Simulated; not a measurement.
# Cost against accuracy in the optics of Cs2CdCl4, part 2 of 2

Settings are changed, step by step, from a base run on Cs2CdCl4.

DFT, PBEsol, plane-wave PAW, default files, scalar-relativistic, independent-particle optical response without local fields.

So far. Step 5 (Scissors of 1.2 eV): ε∞ goes from 3.27 to 3.00, the least direct gap goes from 3.85 to 5.05 eV, the onset goes from 3.85 to 5.05 eV and the main peak goes from 8.27 to 9.47 eV, at about the same cost.

**6. Scissors of 1.6 eV (continued)**

The Im ε, E ∥ x or y has structure finer than the step of the table below, so its rows give means over 0.5 eV, whole bins alone (the curve runs from 0 to 14 eV). Peaks (eV: height): base run 6.20: 3.13, 8.25: 4.70, 12.20: 3.58; scissors of 1.6 eV 7.80: 3.13, 9.85: 4.70, 13.80: 3.58.

The runs together, line E ∥ x or y. Table of Im ε, E ∥ x or y by photon energy; means over each step:

```tsv
photon energy (eV)	base run	scissors of 1.6 eV
3.0	0	0
3.5	0.00113	0
4.0	0.516	0
4.5	1.31	0
5.0	1.25	2.2e-5
5.5	1.23	0.317
6.0	2.34	1.24
6.5	2.46	1.29
7.0	2.32	1.15
7.5	3.20	2.04
8.0	3.58	2.64
8.5	3.70	2.24
9.0	3.02	3.03
9.5	2.58	3.37
10.0	1.90	3.99
10.5	1.89	3.00
11.0	2.25	2.80
11.5	2.55	1.95
12.0	3.42	1.87
12.5	2.74	2.17
13.0	2.47	2.43
13.5	3.64	3.28
```

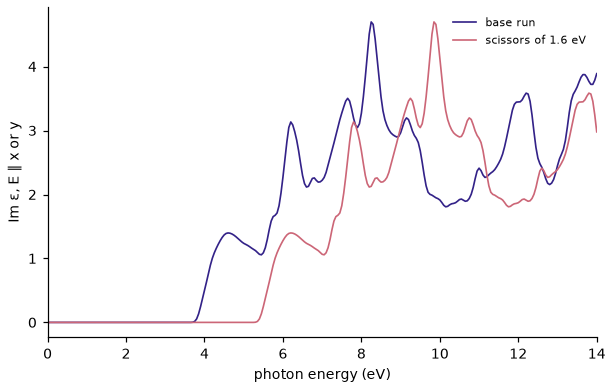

Im ε, E ∥ x or y, plotted against photon energy.

ε∞ goes from 3.27 to 2.93, the least direct gap goes from 3.85 to 5.45 eV, the onset goes from 3.85 to 5.45 eV and the main peak goes from 8.27 to 9.87 eV, at about the same cost.

**7. Scissors of 2 eV**

The input, input.yaml:

```yaml
crystal:
  lattice:
    - [-2.63, 2.63, 8.44]
    - [2.63, -2.63, 8.44]
    - [2.63, 2.63, -8.44]
  atoms:
    - { symbol: Cs, position: [0.643, 0.643, 0.0] }
    - { symbol: Cs, position: [0.357, 0.357, 0.0] }
    - { symbol: Cd, position: [0.0, 0.0, 0.0] }
    - { symbol: Cl, position: [0.0, 0.5, 0.5] }
    - { symbol: Cl, position: [0.5, 0.0, 0.5] }
    - { symbol: Cl, position: [0.851, 0.851, 0.0] }
    - { symbol: Cl, position: [0.149, 0.149, 0.0] }
kpoints:
  mp_grid: { grid: [7, 7, 7] }
scf:
  occupations: { method: fixed }
hamiltonian:
  xc: pbesol
  pseudopotentials: { kind: paw }
output:
  optics:
    e_range: [0, 14]
    de: 0.05
    sigma: 0.1
    scissors: 2.0
    nscf_kmesh: { grid: [6, 6, 6] }
    bands: { spectra_wanted_up_to: 14 }
```

Launch:

```bash
> dft run input.yaml --threads 4 --pin off --max-ram 8192MiB --backend cpu --events-out ev --progress --plain --runs-dir out
```

Numbers of over 12 decimals in the logs are rounded to 6 here.

The program printed:

```text
[...]
Crystal: 7 atoms, lattice volume = 233.515 Å³
Basis set: ecut = 420 eV, 4589 PW (Γ), FFT grids on a1+a3, a2+a3, a3
Bands: 40, of which v1, the nominal top of the filled ones, is band 33 counted from 1 (32 counted from 0)
[...]
k-points: 40 of 343
[...]
SCF 1 converged in 10 iterations: F = -23610.415664 eV  dr2 = 5.23e-12
[...]
SCF converged after 10 iterations
Free energy (F): -23610.415664 eV
[...]
Fermi energy:    2.692251 eV
[...]
(head of the table of spectra)
# eps_inf(xx yy zz) = 2.853854 2.853854 2.871246
# eps_inf_bands = all
# eps_inf_summed_bands(xx yy zz) = 2.778200 2.778200 2.794128
# eps_inf_completed(xx yy zz) = 2.853854 2.853854 2.871246
# k_sum = mesh_cells
# eps2_relative_error = 0.0050
# eps_inf_relative_error = 0.0044
# f_sum_n_eff(xx yy zz) = 41.537868 41.537868 41.453869 of n_electrons = 66.000000
# f_sum_n_eff_momentum_only(xx yy zz) = 45.631628 45.631628 45.556584
# n_bands = 85
# n_bands_set_by = photon_energy
# valid_up_to_ev = 19.237803
# evaluated_top_ev = 121.050000
# all_electron_strengths = true
# band_completion = completed
# lanczos_steps = 8
# wanted_up_to_ev = 14.000000
# change_inside_cells = 0.0002 (estimated)
```

It took 2.2 min on 4 threads of Intel Xeon at 2.50GHz (Skylake/Cascade Lake), shared host; peak memory 2.2 GiB; 7.8 min of CPU time.

Numbers from this step:

| Property | Result |
| --- | --- |
| electronic dielectric constant ε∞, mean over x, y and z (by symmetry where fewer were run) | 2.860 |
| absorption onset, first axis (α over 10⁴ cm⁻¹, or the direct gap if that lies higher) | 5.853 eV |
| main peak of Im epsilon, first axis | 10.27 eV |
| least direct gap on the mesh | 5.853 eV |
| bands summed | 85 |
| spectra valid up to | 19.24 eV |
| program's estimate of the k-sum error in Im epsilon | 0.5 % |
| electrons in the f-sum | 41.54 |

The Im ε, E ∥ x or y has structure finer than the step of the table below, so its rows give means over 1 eV, whole bins alone (the curve runs from 0 to 14 eV). Peaks (eV: height): base run 6.2: 3.13, 8.2: 4.70, 12.2: 3.58; scissors of 2 eV 8.2: 3.13, 10.2: 4.70.

The runs together, line E ∥ x or y. Im ε, E ∥ x or y against photon energy; means over each step:

```tsv
photon energy (eV)	base run	scissors of 2 eV
3	0	0
4	0.569	0
5	1.24	0
6	2.20	0.569
7	2.45	1.24
8	3.70	2.20
9	3.03	2.45
10	1.98	3.70
11	2.20	3.03
12	3.16	1.98
13	2.69	2.20
```

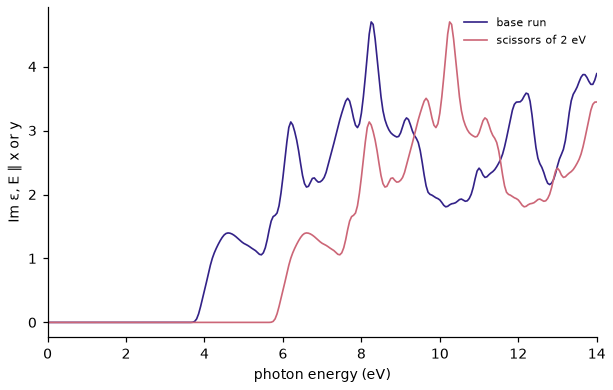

Im ε, E ∥ x or y against photon energy.

ε∞ goes from 3.27 to 2.86, the least direct gap goes from 3.85 to 5.85 eV, the onset goes from 3.85 to 5.85 eV and the main peak goes from 8.27 to 10.3 eV, at about the same cost.

**8. Cost and result**

Times are for 4 threads of Intel Xeon at 2.50GHz (Skylake/Cascade Lake), shared host. Results by setting:

```tsv
no.	run	absorption onset, first axis (α over 10⁴ cm⁻¹, or the direct gap if that lies higher) (eV)	electronic dielectric constant ε∞, mean over x, y and z (by symmetry where fewer were run)	main peak of Im epsilon, first axis (eV)	time	memory (GiB)
1	spectrum	3.853	3.273	8.266	2.7 min	2.4
2	scissors of 0.4 eV	4.253	3.174	8.666	2.5 min	2.4
3	scissors of 0.8 eV	4.653	3.085	9.066	2.5 min	2.4
4	scissors of 1.2 eV	5.053	3.003	9.466	2.3 min	2.2
5	scissors of 1.6 eV	5.453	2.928	9.866	2.2 min	2.2
6	scissors of 2 eV	5.853	2.860	10.27	2.2 min	2.2
```

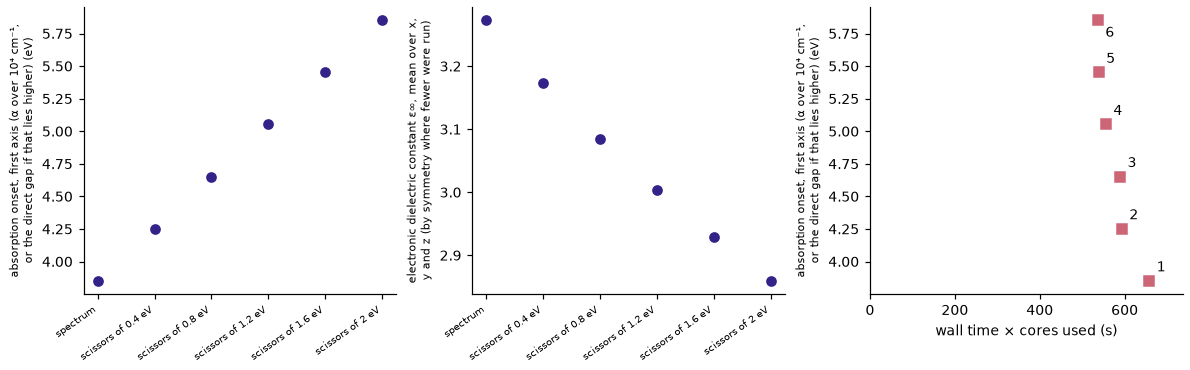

The series as plots; the last panel sets the first result against cost, with the runs numbered as in the table.

**9. Outcome**

* electronic dielectric constant ε∞, mean over x, y and z (by symmetry where fewer were run) (independent particles): 3.27
* absorption onset, first axis (α over 10⁴ cm⁻¹, or the direct gap if that lies higher): 3.85 eV
* main peak of Im epsilon, first axis: 8.27 eV

What this shows: ε∞ moves most in “scissors of 2 eV” (-13 %), “scissors of 1.6 eV” (-11 %) and “scissors of 1.2 eV” (-8 %). Absorption passes 10⁴ cm⁻¹ from the direct gap on, 3.85 eV, in the ultraviolet, so the visible is passed. Across the runs of step 8 the absorption onset, first axis (α over 10⁴ cm⁻¹, or the direct gap if that lies higher) runs from 3.85 eV (spectrum) to 5.85 eV (scissors of 2 eV). Excitons and phonon-assisted transitions are missing, and so are local fields; PBEsol gaps are as a rule too small, which pulls the onset down and ε∞ up. In the base run ε includes the program's bounded estimate of what the bands above those summed add. Spin-orbit coupling is left out although heavy atoms are present.

[Logs are printed without paths, hosts, clocks, repeated set-up lines and the standing remarks that a program may print on its own settings, such as how far it seeks lower states.]

[Hosts, paths, dates, database ids (printed as entryN), source tags and the programs' standing remarks are cut or masked in the printed files.]
